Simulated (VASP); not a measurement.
# Gap of Cu2O (Cuprite), level by level, part 4 of 6

Which functional reproduces the measured band gap of Cu2O (Cuprite), and what does it cost? The start is a cell from a database of measured crystal structures.

VASP 6.6.1, plane waves and PAW; the level of theory is named at each step.

So far, least gap on mesh and path (eV): step 2 (bands, level LDA) 0.545; step 5 (bands, level r2SCAN) 0.766; step 6 (bands, level TB-mBJ) 0.800; step 7 (bands, level BLYP) 0.668; step 8 (bands, level AM05) 0.515.

The database entry behind the starting cell differs from later determinations by our own check (0.1 to 0.3 % short, probably kX units), so it need not match the best structure at ambient conditions.

## 10. Bands with HSE06

This step: HSE06; plane waves and PAW (Cu, O) (VASP 6.6.1).

HSE06 mixes in a quarter of exact exchange at short range, at far higher cost; in semiconductors this cures much of the gap error, while metals seldom gain.

INCAR reads:

```
SYSTEM = Cu2O
PREC = Accurate
ENCUT = 520
EDIFF = 1E-06
NELM = 100
ISMEAR = 0
SIGMA = 0.02
LREAL = .FALSE.
ALGO = Normal
LHFCALC = .TRUE.
AEXX = 0.25
GGA = PE
HFSCREEN = 0.2
LASPH = .TRUE.
NBANDS = 34
PRECFOCK = Fast
LORBIT = 11
LWAVE = .FALSE.
LCHARG = .FALSE.
KPAR = 2
```

POSCAR reads:

```
Cu2O
1.0
    4.2600000000      0.0000000000      0.0000000000
    0.0000000000      4.2600000000      0.0000000000
    0.0000000000      0.0000000000      4.2600000000
Cu O
4 2
Direct
    0.2500000000      0.2500000000      0.2500000000
    0.2500000000      0.7500000000      0.7500000000
    0.7500000000      0.7500000000      0.2500000000
    0.7500000000      0.2500000000      0.7500000000
    0.0000000000      0.0000000000      0.0000000000
    0.5000000000      0.5000000000      0.5000000000
```

KPOINTS reads:

```
Automatic mesh
0
Gamma
3 3 3
0 0 0
```

KPOINTS_OPT reads:

```
Line mode
6
Line-mode
Reciprocal
  0.00000000   0.00000000   0.00000000 GAMMA
  0.00000000   0.50000000   0.00000000 X

  0.00000000   0.50000000   0.00000000 X
  0.50000000   0.50000000   0.00000000 M

  0.50000000   0.50000000   0.00000000 M
  0.00000000   0.00000000   0.00000000 GAMMA

  0.00000000   0.00000000   0.00000000 GAMMA
  0.50000000   0.50000000   0.50000000 R

  0.50000000   0.50000000   0.50000000 R
  0.00000000   0.50000000   0.00000000 X

  0.50000000   0.50000000   0.00000000 M
  0.50000000   0.50000000   0.50000000 R
```

Potentials, in the order of the species: Cu and O (PBE family, release 64).

The run starts from files that an earlier step left in the folder.

Launch:

```console
$ mpirun -np 8 vasp_std
```

Numbers of over 12 decimals in the logs are rounded to 6 here.

What it wrote:

```text
[banner, memory and clock lines left out]
running    8 mpi-ranks, on    1 nodes
[...]
|                                                                             |
|           W    W    AA    RRRRR   N    N  II  N    N   GGGG   !!!           |
|           W    W   A  A   R    R  NN   N  II  NN   N  G    G  !!!           |
|           W    W  A    A  R    R  N N  N  II  N N  N  G       !!!           |
|           W WW W  AAAAAA  RRRRR   N  N N  II  N  N N  G  GGG   !            |
|           WW  WW  A    A  R   R   N   NN  II  N   NN  G    G                |
|           W    W  A    A  R    R  N    N  II  N    N   GGGG   !!!           |
|                                                                             |
|     For optimal performance we recommend to set                             |
|       NCORE = 2 up to number-of-cores-per-socket                            |
|     NCORE specifies how many cores store one orbital (NPAR=cpu/NCORE).      |
|     This setting can greatly improve the performance of VASP for DFT.       |
[...]
1 F= -.31697473E+02 E0= -.31697473E+02  d E =-.750296E-34
 Start KPOINTS_OPT (optional k-point list driver)
k-point batch [1-4\36]
       N       E                     dE             ncg
DAV:   1     0.243165988423E+04    0.12655E+04      288
DAV:   2     0.205908555475E+03   -0.22258E+04      288
DAV:   3    -0.178904598355E+03   -0.38481E+03      348
DAV:   4    -0.215570426843E+03   -0.36666E+02      408
DAV:   5    -0.216793149457E+03   -0.12227E+01      408
DAV:   6    -0.216807072445E+03   -0.13923E-01      424
DAV:   7    -0.216807330876E+03   -0.25843E-03      416
DAV:   8    -0.216807338705E+03   -0.78288E-05      320
DAV:   9    -0.216807339023E+03   -0.31847E-06      280
[...]
k-point batch [33-36\36]
       N       E                     dE             ncg
DAV:   1     0.237417921140E+04   -0.55486E+04      288
DAV:   2     0.163040186113E+03   -0.22111E+04      292
DAV:   3    -0.194357292567E+03   -0.35740E+03      376
DAV:   4    -0.224495557902E+03   -0.30138E+02      376
DAV:   5    -0.225146661422E+03   -0.65110E+00      364
DAV:   6    -0.225153724751E+03   -0.70633E-02      384
DAV:   7    -0.225153866134E+03   -0.14138E-03      392
DAV:   8    -0.225153870637E+03   -0.45029E-05      264
DAV:   9    -0.225153870810E+03   -0.17266E-06      184
```

Wall time 13 min (8 MPI ranks of Intel Xeon Platinum 8488C (Sapphire Rapids), shared host); peak memory 2 GiB.

OUTCAR, selected parts (step 10):

```text
 POSITION                                       TOTAL-FORCE (eV/Angst)
 -----------------------------------------------------------------------------------
      1.06500      1.06500      1.06500         0.000000     -0.000000     -0.000000
      1.06500      3.19500      3.19500        -0.000000      0.000000      0.000000
      3.19500      3.19500      1.06500         0.000000     -0.000000      0.000000
      3.19500      1.06500      3.19500         0.000000      0.000000      0.000000
      0.00000      0.00000      0.00000        -0.000000      0.000000     -0.000000
      2.13000      2.13000      2.13000        -0.000000      0.000000     -0.000000
 -----------------------------------------------------------------------------------
    total drift:                                0.000248      0.000008      0.000145

  FREE ENERGIE OF THE ION-ELECTRON SYSTEM (eV)
  ---------------------------------------------------
  free  energy   TOTEN  =       -31.6974728414 eV

  energy  without entropy=      -31.6974728414  energy(sigma->0) =      -31.69747284

[... 1 part as in an earlier step ...]

[... 2 further parts left out ...]
[key lines of the parts left out:]
E-fermi :   3.9244
```

The k-mesh is coarse for exact exchange; levels may shift by about 0.1 eV on a finer one.

Electronic bands along the path, in eV, zero at the valence-band top; v1 is the highest filled band, c1 the lowest empty one:

| point | v4 | v3 | v2 | v1 | c1 | c2 | c3 | c4 |
| --- | --- | --- | --- | --- | --- | --- | --- | --- |
| Γ | -2.26 | 0.00 | 0.00 | 0.00 | 2.05 | 2.54 | 2.54 | 10.12 |
| X | -1.72 | -1.72 | -0.32 | -0.32 | 3.86 | 3.86 | 5.68 | 5.68 |
| M | -1.75 | -1.75 | -0.69 | -0.69 | 3.40 | 3.40 | 5.54 | 5.54 |
| Γ | -2.26 | 0.00 | 0.00 | 0.00 | 2.05 | 2.54 | 2.54 | 10.12 |
| R | -0.90 | -0.76 | -0.76 | -0.76 | 3.86 | 3.86 | 3.86 | 6.83 |
| X | -1.72 | -1.72 | -0.32 | -0.32 | 3.86 | 3.86 | 5.68 | 5.68 |
| jump to M | -1.75 | -1.75 | -0.69 | -0.69 | 3.40 | 3.40 | 5.54 | 5.54 |
| R | -0.90 | -0.76 | -0.76 | -0.76 | 3.86 | 3.86 | 3.86 | 6.83 |

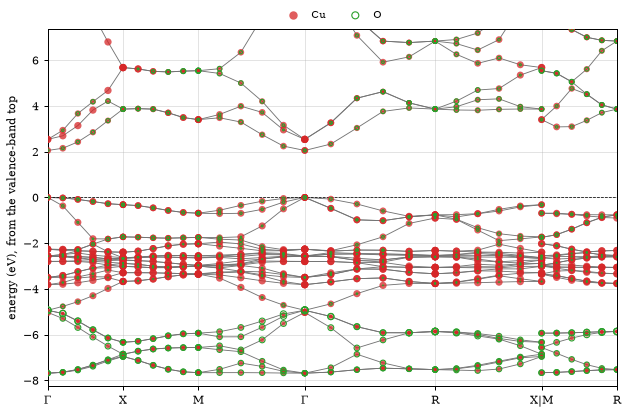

Electronic bands along the path; dots are coloured as in the legend, and their area grows with the weight.

The gap is 2.05 eV, direct at Γ. Against LDA that is +1.51 eV; this run took 20 times the core time, on fewer points of the path. The direct gap lies -0.12 eV from the measured 2.17 eV.

[end of part 4 of 6]

[Lines on the potential files, build, host, timing and source positions are cut from VASP's logs without a mark.]

[Logs are printed without paths, hosts, clocks, repeated set-up lines and the standing remarks that a program may print on its own settings, such as how far it seeks lower states.]

[Hosts, paths, dates, database ids (printed as entryN), source tags and the programs' standing remarks are cut or masked in the printed files.]

[A measured line is paired with the nearest computed mode of its activity, which favours agreement.]

[In band tables of VASP the shares of atoms and orbitals are scaled to a sum of 1 inside the atoms' spheres.]
